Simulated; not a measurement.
Phonon calculation of CoO

System: CoO (R-3m, 2 atoms in the cell).
Method: DFT PBE+U, scalar-relativistic, plane waves, PAW, Ueff = 3.32 eV on Co d, spin-polarised.

The structure derives from a Materials Project entry. It belongs to a series of runs on one base structure; here: response run with phoccgaus0.005. Figures and captions count atoms from 1; the log counts them from 0 in places.

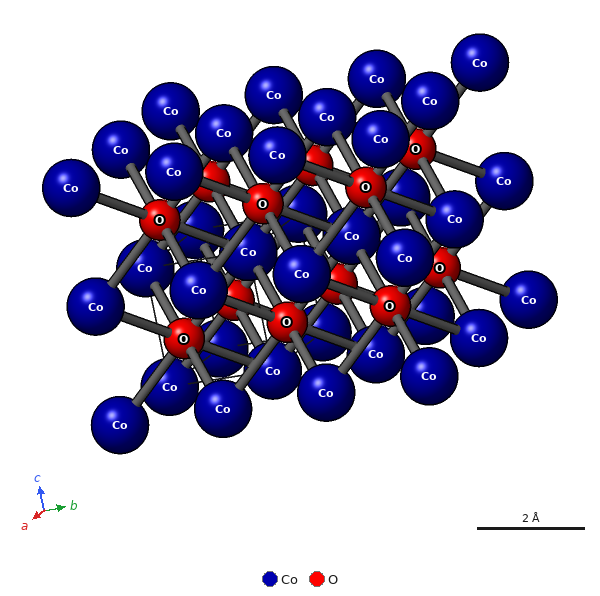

Fig. 1: The structure (ball-and-stick view of the cell of the calculation, repeated 2 × 3 × 2, seen slightly off an axis).

Input
```yaml
crystal:
  lattice:
    - [1.5369143799, 0.8873379309, 2.4734269504]
    - [-1.5369143799, 0.8873379309, 2.4734269504]
    - [0.0, -1.7746758619, 2.4734269504]
  atoms:
    - { symbol: Co, position: [0.0, 0.0, 0.0], spin: 2.88 }
    - { symbol: O, position: [0.5, 0.5, 0.5], spin: 0.24 }
basis:
  ecutwfc: 420
kpoints:
  mp_grid: { grid: [12, 12, 12] }
hamiltonian:
  xc: pbe
  hubbard: { sites: [{ species: Co, l: d, u_eff: 3.32 }] }
scf:
  occupations: { method: gaussian, width: 0.005 }
output:
  eigenvalues: true
  populations: true
magnetization:
  spin_polarized: true
phonons:
  method: dfpt
  dielectric: true
  rigid_motions: translations
```

Run on 1 thread of Intel Xeon (Sapphire Rapids), 176 GiB of memory available, shared host.

Launched with:
```bash
dft run input.yaml --threads 1 --pin off --max-ram 3072MiB --backend cpu --events-out ev --progress --plain --runs-dir out
```

Output
```
Co: projections on atomic orbitals take those of the free atom [Ne] 3s2 3p6 3d7 4s2, of charge +0.00 (hamiltonian.pseudopotentials.projection_atoms); the dataset's partial waves leave at most 1.4e-6 of an orbital's norm unspanned inside its sphere
O: projections on atomic orbitals take those of the free atom [He] 2s2 2p4, of charge +0.00 (hamiltonian.pseudopotentials.projection_atoms); the dataset's partial waves leave at most 1.9e-8 of an orbital's norm unspanned inside its sphere
Engine: dft, x86_64-unknown-linux-gnu
Pseudopotentials: kind: paw
Pseudopotential: Co, paw, valence charge 17, recommended cutoff 420 eV (normal), Co.paw
Pseudopotential: O, paw, valence charge 6, recommended cutoff 420 eV (normal), O.paw
Functional definition: PBE
  parameter kappa = 0.804
  parameter beta = 0.06672455060314922
  exchange = pbe_x(kappa = kappa, mu = beta*pi^2/3)
  correlation = pbe_c(beta = beta)
Crystal: 2 atoms, lattice volume = 20.239 Å³
Basis set: ecut = 420 eV, 399 PW (Γ), exchange–correlation on 48×48×48 points (8 copies of the dense FFT grid, shifted against one another)
Bands: 18, of which v1, the nominal top of the filled ones, is band 12 counted from 1 (11 counted from 0)
Symmetry: 12 space group operations
Space group: R-3m (ITA 166), of the structure as read, at distance tolerance 2.7e-5 Å
Magnetic group: BNS 166.97 (UNI 1327), of the structure as read, at distance tolerance 2.7e-5 Å
k-points: 189 of 1728
Non-local potential: Co, projectors of the file, l = 0: 3, l = 1: 2, l = 2: 3, l = 3: 1
Non-local potential: O, projectors of the file, l = 0: 2, l = 1: 2, l = 2: 1
PAW form: soft (Blöchl's): semilocal exchange-correlation on the pseudo side does not see the compensation charge
PAW one-centre angular grid: Co, 590 points (default); XC on 64 Gauss nodes
PAW one-centre angular grid: O, 110 points (default); XC on 64 Gauss nodes
Initial density: superposition of atomic densities (chi_scale 0.1, normalization cell, long waves kept (reshape's long-wave potential 0.00 eV rms))
Starting moments: Σ|m| = 3.12 μB on 2 of 2 sites
Initial wavefunctions: pseudopotential atomic-orbital guess
Functional: x = pbe(κ = 0.804, μ = 0.2195149727645171), c = pbe(β = 0.06672455060314922)
SCF 1 converged in 24 iterations: F = -5690.551634 eV  dr2 = 9.97e-9
  greatest PAW one-centre occupation: 1.004 electrons in one spin orbital (limit 2), on the Co atom at site 0 (counted from 0), in its partial waves of l = 1
Initial density: handed on by an earlier stage of this run
Starting moments: Σ|m| = 3.12 μB on 2 of 2 sites; this step starts from the density that it was given
Initial wavefunctions: those handed on with the density
SCF 2 converged in 8 iterations: F = -5691.416620 eV  dr2 = 4.97e-9
Symmetry: 4 space group operations
k-points: 476 of 1728
Initial density: read from a saved state, or passed on in memory by an earlier SCF of this step, an earlier step, the calling program or the single point that the run made first
Initial wavefunctions: those read from a saved state, or passed on in memory by an earlier step or the calling program
k-points: 476 of 1728 (irreducible under 2 space group operations, time reversal used)
Stability of the state it starts from, as read at its close in the collinear treatment: not read negative (a value of 1 − χ₀K of 0.42, by a stability probe under the symmetry group of the SCF that read it); nothing settles its magnetic order
iter 1 solved again at ethr=7.80e-9 eV; its pass at ethr=3.10e-3 eV (dr2=1.79e-6 eV) is discarded
SCF iter   1: F=—  HF=-5691.416620 eV  |F-HF|=—  |Δ(HF+E_count)|=         —  Δρ=5.22e-6 (↑5.22e-6 ↓3.82e-6)  dr2=4.65e-9  dr2_m=2.02e-9  M=3.000 μB ∫|m|=3.007 μB  β_m=0.30  ethr=7.80e-9  ⟨swp⟩=3.9  Hψ=131040  notcnv=0
preconditioner: auto → none  [insulator: Δε(μ)=1.167 eV  Ē_g=15.985 eV  σ=0.005 eV  W_gap=1.00  n_scr=8 (ndim 8)  ℏωp=32.0 eV  f_vac=0.000  D(μ)=0.00/eV (n_scr^D=0)  ε∞_Penn≈5.0]
SCF iter   2: F=—  HF=-5691.416620 eV  |F-HF|=—  |Δ(HF+E_count)|=  9.33e-10  Δρ=3.32e-6 (↑2.49e-6 ↓3.32e-6)  dr2=3.96e-10  dr2_m=1.48e-9  M=3.000 μB ∫|m|=3.007 μB  β_m=0.32  ethr=2.02e-11  ⟨swp⟩=2.0  Hψ=24230  notcnv=0
SCF iter   3: F=—  HF=-5691.416620 eV  |F-HF|=—  |Δ(HF+E_count)|=  3.48e-10  Δρ=2.27e-6 (↑2.27e-6 ↓2.08e-6)  dr2=5.37e-11  dr2_m=8.41e-10  M=3.000 μB ∫|m|=3.007 μB  β_m=0.63  ethr=1.00e-12  ⟨swp⟩=5.4  Hψ=62485  notcnv=0
SCF iter   4: F=-5691.416620 eV  HF=-5691.416620 eV  |F-HF|=4.91e-11  |Δ(HF+E_count)|=  6.30e-10  Δρ=6.83e-7 (↑2.25e-7 ↓6.83e-7)  dr2=7.14e-11  dr2_m=2.18e-11  M=3.000 μB ∫|m|=3.007 μB  ethr=1.00e-12  ⟨swp⟩=5.6  Hψ=62818  notcnv=0
SCF 3 converged in 4 iterations: F = -5691.416620 eV  dr2 = 7.14e-11
NSCF: frozen V_eff on 5 k-points
DFPT response loops at Γ: preconditioner auto → none (the input reference at scf.mixing.eps_inf says where Resta's filter doesn't serve); β = 0.30; Broyden in place of MSR1
── the response to a field inside a basis, on 12×12×12 k-points: an SCF that follows is theirs, and a resumed run solves both again ──
Bands: 14, of which v1, the nominal top of the filled ones, is band 12 counted from 1 (11 counted from 0)
k-points: 182 of 1728
Initial wavefunctions: pseudopotential atomic-orbital guess (no wavefunctions were taken with the density)
Eigensolver: Dense (364 Hₖ)
SCF iter   1: F=—  HF=-5691.422839 eV  |F-HF|=—  |Δ(HF+E_count)|=         —  Δρ=7.29e-4 (↑5.51e-4 ↓7.29e-4)  dr2=3.91e-5  dr2_m=8.92e-6  M=3.000 μB ∫|m|=3.008 μB  β_m=0.30  ethr=1.00e-1
preconditioner: auto → none  [insulator: Δε(μ)=1.355 eV  Ē_g=9.845 eV  σ=0.005 eV  W_gap=1.00  n_scr=8 (ndim 8)  ℏωp=32.0 eV  f_vac=0.000  D(μ)=0.00/eV (n_scr^D=0)  ε∞_Penn≈11.5]
SCF iter   2: F=—  HF=-5691.422833 eV  |F-HF|=—  |Δ(HF+E_count)|=   6.27e-6  Δρ=4.84e-4 (↑3.98e-4 ↓4.84e-4)  dr2=3.62e-5  dr2_m=4.46e-6  M=3.000 μB ∫|m|=3.008 μB  β_m=0.53  ethr=1.70e-7
SCF iter   3: F=—  HF=-5691.422856 eV  |F-HF|=—  |Δ(HF+E_count)|=   2.31e-5  Δρ=4.56e-4 (↑2.84e-4 ↓4.56e-4)  dr2=6.55e-5  dr2_m=1.84e-6  M=3.000 μB ∫|m|=3.008 μB  β_m=0.42  ethr=1.57e-7
SCF iter   4: F=—  HF=-5691.422840 eV  |F-HF|=—  |Δ(HF+E_count)|=   1.54e-5  Δρ=5.60e-5 (↑4.74e-5 ↓5.60e-5)  dr2=3.25e-7  dr2_m=1.51e-7  M=3.000 μB ∫|m|=3.008 μB  β_m=0.48  ethr=1.57e-7
iter 5 did not close the SCF: its close was put off for a magnetic moment that had not settled (scf_convergence_deferred on its scf_iter line)
SCF iter   5: F=-5691.422841 eV  HF=-5691.422841 eV  |F-HF|=4.12e-8  |Δ(HF+E_count)|=   2.69e-7  Δρ=2.66e-5 (↑2.05e-5 ↓2.66e-5)  dr2=5.81e-8  dr2_m=5.22e-8  M=3.000 μB ∫|m|=3.008 μB  β_m=0.60  ethr=1.41e-9
SCF iter   6: F=-5691.422841 eV  HF=-5691.422841 eV  |F-HF|=2.14e-9  |Δ(HF+E_count)|=   6.22e-8  Δρ=5.17e-6 (↑2.05e-6 ↓5.17e-6)  dr2=1.12e-9  dr2_m=1.62e-9  M=3.000 μB ∫|m|=3.008 μB  ethr=2.53e-10
SCF 1 converged in 6 iterations: F = -5691.422841 eV  dr2 = 1.12e-9
DFPT response loops at Γ: mixed as the last ones told, above
SCF converged after 4 iterations
Magnetization: 3.0000 μB (13.0000 up, 10.0000 down)
Absolute magnetization: 3.0056 μB (∫|ρ↑−ρ↓|, with the PAW one-centre terms)
Spin contamination: 0.0033 ħ² per cell (⟨S²⟩ above its minimum at these occupations)
Per-site moments (μB) at R_I (Å): [(2.6164405581584256, 0.8922723639138518), (0.22137884712908862, 0.8922723639138518)]
Free energy (F): -5691.416620 eV
Harris-Foulkes:  -5691.416620 eV  (|F-HF|=4.91e-11)
Internal energy: -5691.416620 eV  (E = F + TS)
E sigma→0 (E₀):  -5691.416620 eV
Fermi energy:    13.132467 eV
--- Per-component energies (eV) ---
  E_band       = -335.343248
  E_kinetic    = 615.529566
  E_local      = -3500.710559  (includes V_loc(G=0)·N_el)
  E_nonlocal   = 514.400345
  E_hartree    = 1433.980007
  E_xc         = -228.299352
  E_vxc        = -293.303740  (∫ρ·V_xc dr)
  E_hubbard    = 0.492541  (on-site DFT+U / exact-exchange correction)
  E_vhub       = -11.086296  (the Hubbard potential's part of the band-sum identity)
  E_paw        = -1676.835852  (= ΣΔE_a)
  E_vpaw       = -528.135298  (= ΣTr[D̂ρ^β])
  E_aug_tail   = 0.002418  (compensation charges beyond the density's cutoff)
  E_ewald      = -2849.975733
  E_smearing   = -0.000000  (= −TS)
  E_closure    = 0.000000  (closes the sum)
  Σ components = -5691.416620   (vs F -5691.416620, Δ=0.00e0)
--- Band table (eV; the first three rows and the last of 952) ---
  k-point 0 ↑: bands = ["-84.1628", "-47.9089", "-47.1750", "-47.1750", "-6.5245", "7.2599", "7.8474", "7.8474", "8.4880", "8.4880", "10.3853", "10.3853", "10.4178", "13.7161", "29.4652", "30.5864", "30.5864", "30.6202"]
  k-point 1 ↑: bands = ["-84.1626", "-47.9094", "-47.1767", "-47.1752", "-6.4561", "7.2530", "7.6938", "7.7004", "8.3517", "8.4861", "10.0440", "10.6093", "10.6105", "14.2607", "27.9462", "30.3060", "30.3170", "31.2614"]
  k-point 2 ↑: bands = ["-84.1622", "-47.9108", "-47.1816", "-47.1759", "-6.2632", "7.0993", "7.3130", "7.4107", "7.9070", "8.5614", "9.6727", "11.0621", "11.1060", "15.3653", "25.9323", "29.3168", "29.3324", "31.5924"]
  k-point 475 ↓: bands = ["-80.8793", "-44.4232", "-44.1247", "-44.1247", "-4.9373", "6.1537", "9.0762", "9.0762", "10.8479", "10.8479", "15.0127", "16.6114", "16.6114", "18.1872", "22.9937", "26.2991", "26.2991", "33.4557"]
Occupation matrices written to [file]
--- Phonons (Γ-DFPT): 4 representative perturbations + reference, on 476 of 1728 k-points (Σ response iterations 24) ---
  k mesh reduced under 2 symmetry operations, with k and −k counted as one. Each operation leaves every solved perturbation unchanged. A smaller set is not considered because the run has a Hubbard term
  ASR residual: 5.676e-4 → 0.000e0 eV/Å²; symmetrization residual: 9.740e-7 eV/Å²
  ASR residual per site (eV/Å²): 1.98e-4 5.68e-4
  Γ frequencies (cm⁻¹): 0.00 0.00 0.00 217.43 300.37 300.37
  ε∞ (high-frequency dielectric tensor):
        5.714841     0.000000     0.000000
        0.000000     5.714841    -0.000000
        0.000000    -0.000000     5.743245
  ε⁰ (static dielectric tensor: ions relaxed, cell fixed):
       17.423171     0.000000     0.000000
        0.000000    17.423171    -0.000000
        0.000000    -0.000000    32.267964
  ε⁰ − ε∞ (ionic part):
       11.708330     0.000000     0.000000
        0.000000    11.708330    -0.000000
        0.000000    -0.000000    26.524719
  softest optical mode at Γ: 217.43 cm⁻¹; the repairs (sum rule, projections) moved no ω² at Γ by more than (3.12 cm⁻¹)²
  Born effective charges Z* (e; rows j = field, columns β = displacement):
    site 0:
         2.33816    0.00000    0.00000
         0.00000    2.33816   -0.00000
         0.00000   -0.00000    2.54754
    site 1:
        -2.33816   -0.00000   -0.00000
        -0.00000   -2.33816    0.00000
        -0.00000    0.00000   -2.54754
  Z* charge neutrality: 2.300e-4 e pre-enforcement
  solved inside a basis spanned on kpoints, on 12×12×12 k-points, its susceptibility summed on 16×16×16: ε∞ is read to err by 1.6e-2, Z* by 1.8e-2 e (field_mesh: kpoints solves on kpoints); Z* is corrected for what the basis lacks
  optical modes at Γ without the LO–TO term, one row a degenerate level:
      ω (cm⁻¹)  modes    IR ((D/Å)²/amu)
        217.43      1            11.8992
        300.37      2            20.0473
  optical modes at Γ + LO–TO along q̂ = [1.0000, 0.0000, 0.0000]:
      ω (cm⁻¹)  modes    IR ((D/Å)²/amu)
        217.43      1            11.8992
        300.37      1            10.0236
        524.46      1            10.0236
  optical modes at Γ + LO–TO along q̂ = [0.0000, 1.0000, 0.0000]:
      ω (cm⁻¹)  modes    IR ((D/Å)²/amu)
        217.43      1            11.8992
        300.37      1            10.0236
        524.46      1            10.0236
  optical modes at Γ + LO–TO along q̂ = [0.0000, 0.0000, 1.0000]:
      ω (cm⁻¹)  modes    IR ((D/Å)²/amu)
        300.37      2            20.0473
        515.38      1            11.8992
--- Löwdin populations: 2 sites ---
  site symbol       q [e]    m [muB]
     0     Co     15.7984     2.7134
     1      O      7.0725     0.2810
  spilling = 0.005612 (of n_electrons = 23.000000)
```

File optical_modes.tsv
```
# format = dft-optical-modes/1
# cell_volume_ang3 = 2.02390004287188e1
# eps_inf = 5.714841090106161e0 9.25185853854297e-18 9.25185853854297e-18 9.25185853854297e-18 5.714841090106159e0 -1.915597310405322e-13 9.25185853854297e-18 -1.915967384746864e-13 5.743244890401222e0
# One row of degenerate optical modes each, rigid motions of the cell and of its bodies left out; wavenumber_inv_cm is that of the modes' mean omega^2, negative where that is. nan stands for what is not given.
# A row whose q is 0 0 0 is without the LO-TO term; the others hold that term of the approach to the zone centre along q, a Cartesian unit vector.
# oscillator_strength: the sum of Re conj(p) p^T over the row's modes, p that of Z* e/sqrt(mass) over the atoms, about the cell's centre of mass, e the mode's unit eigenvector; ir_intensity: its trace, 23.0708 in its unit to 1 in that of the other. The rows at q 0 0 0 hold the undamped dielectric function at nu cm^-1, of a cell of V A^3: eps_inf + (4.92064e7/V) sum oscillator_strength/(nu_row |nu_row| - nu^2). That is of the vibrations: a cell of net charge Q e and mass M amu holds -(4.92064e7/V) Q^2/(M nu^2) besides, of its free fall, and where the turns of a body are left out the sum lacks their strength.
# q_x	q_y	q_z	wavenumber_inv_cm	degeneracy	ir_intensity[(D/angstrom)^2/amu]	oscillator_strength_xx[e^2/amu]	oscillator_strength_xy[e^2/amu]	oscillator_strength_xz[e^2/amu]	oscillator_strength_yy[e^2/amu]	oscillator_strength_yz[e^2/amu]	oscillator_strength_zz[e^2/amu]
0e0	0e0	0e0	2.1743008539836143e2	1	1.189924761497703e1	9.71618142455045e-37	-4.7702194856687065e-30	7.079074161576973e-19	2.341968819556727e-23	-3.4755153316428272e-12	5.157714620116346e-1
0e0	0e0	0e0	3.0036579707950483e2	2	2.00472749391623e1	4.3447336500951145e-1	3.869807404570688e-18	8.612629928687886e-19	4.34473365009511e-1	2.927670779719709e-12	1.972792093765683e-23
1e0	0e0	0e0	2.1743008539836146e2	1	1.1899247614977025e1	9.716181424550453e-37	-4.770057184317874e-30	7.079074161576973e-19	2.341809456559763e-23	-3.47539708114411e-12	5.157714620116344e-1
1e0	0e0	0e0	3.003657970795047e2	1	1.0023637469581145e1	3.831434708868968e-36	1.290215614064772e-18	8.693669647701052e-30	4.34473365009511e-1	2.927547818320003e-12	1.9726263837514166e-23
1e0	0e0	0e0	5.244595534702538e2	1	1.0023637469581155e1	4.3447336500951145e-1	2.5795917905059162e-18	8.612629928600945e-19	1.5315769254347373e-35	5.1135630507518406e-36	1.7072943996327333e-36
0e0	1e0	0e0	2.1743008539836143e2	1	1.189924761497703e1	9.716181424780351e-37	-8.993189575463872e-31	7.079074161660724e-19	8.323996352513602e-25	-6.552312392213496e-13	5.157714620116346e-1
0e0	1e0	0e0	3.0036579707950483e2	1	1.0023637469581155e1	4.3447336500951145e-1	2.5795917905059162e-18	8.612629928600945e-19	1.5315769254347373e-35	5.1135630507518406e-36	1.7072943996327333e-36
0e0	1e0	0e0	5.244595534702538e2	1	1.0023637469581152e1	3.831434708845983e-36	1.2902156140609024e-18	3.189020043033704e-31	4.3447336500951134e-1	1.0738858327862616e-13	2.6543187102707585e-26
0e0	0e0	1e0	3.0036579707950483e2	2	2.0047274939162307e1	4.3447336500951145e-1	3.869807404565687e-18	8.612629928579657e-19	4.3447336500951134e-1	-7.168782618017091e-13	1.1828445277268747e-24
0e0	0e0	1e0	5.153790385134741e2	1	1.189924761497703e1	9.716181424847546e-37	2.3210651538028993e-31	7.079074161685202e-19	5.544712693837545e-26	1.6910956722004403e-13	5.157714620116346e-1
```

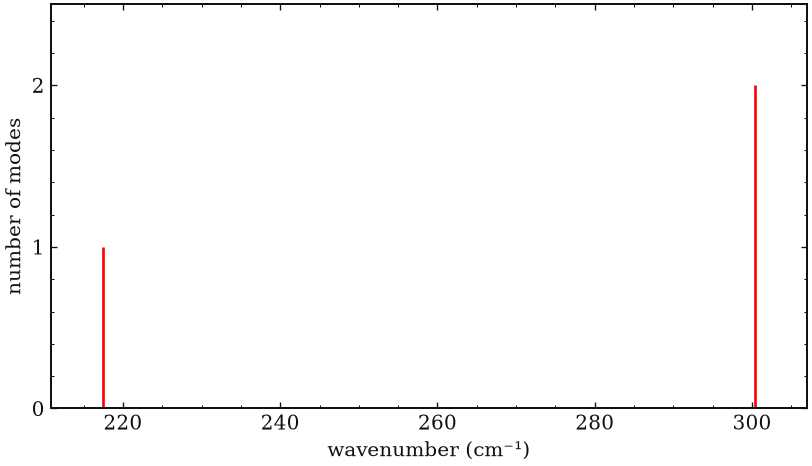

Fig. 2: Optical phonons at the zone centre (no LO–TO term); neighbouring modes closer than 3 cm⁻¹ are counted in one stick. 3 modes from 217 to 300 cm⁻¹, none imaginary.

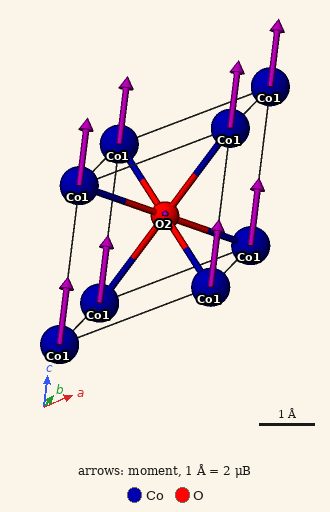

Fig. 3: Magnetic moments of the sites as pink arrows (ball-and-stick view of the cell of the calculation, seen slightly off an axis; atoms are numbered from 1 in the order of the input); small moments hardly show. The run is collinear, so the axis drawn is arbitrary. Site moments: Co1 (2.62 μB); O2 (0.22 μB). They are counted near the atoms and needn't add up to the moment of the cell.

Summary

| quantity | value |
| --- | --- |
| outcome | converged |
| space group (tolerance 0.01 Å) | R-3m (166) |
| electrons treated | 23 |
| free energy | −5691.4166 eV |
| Fermi energy | 13.132 eV |
| gap on the k-point mesh | 1.17 eV |
| net moment of the cell | 3.00 μB |
| integrated absolute moment | 3.01 μB |
| ε∞ (xx, yy, zz) | 5.71, 5.71, 5.74 |
| Born charges (mean of the diagonal) | Co1 (2.41 e); O2 (−2.41 e) |
| wall time | 9.1 min |
| peak memory | 1.6 GiB |

Notes

The electronic state found may not be the lowest one. Notes on the run: the state was not tested for a lower one.
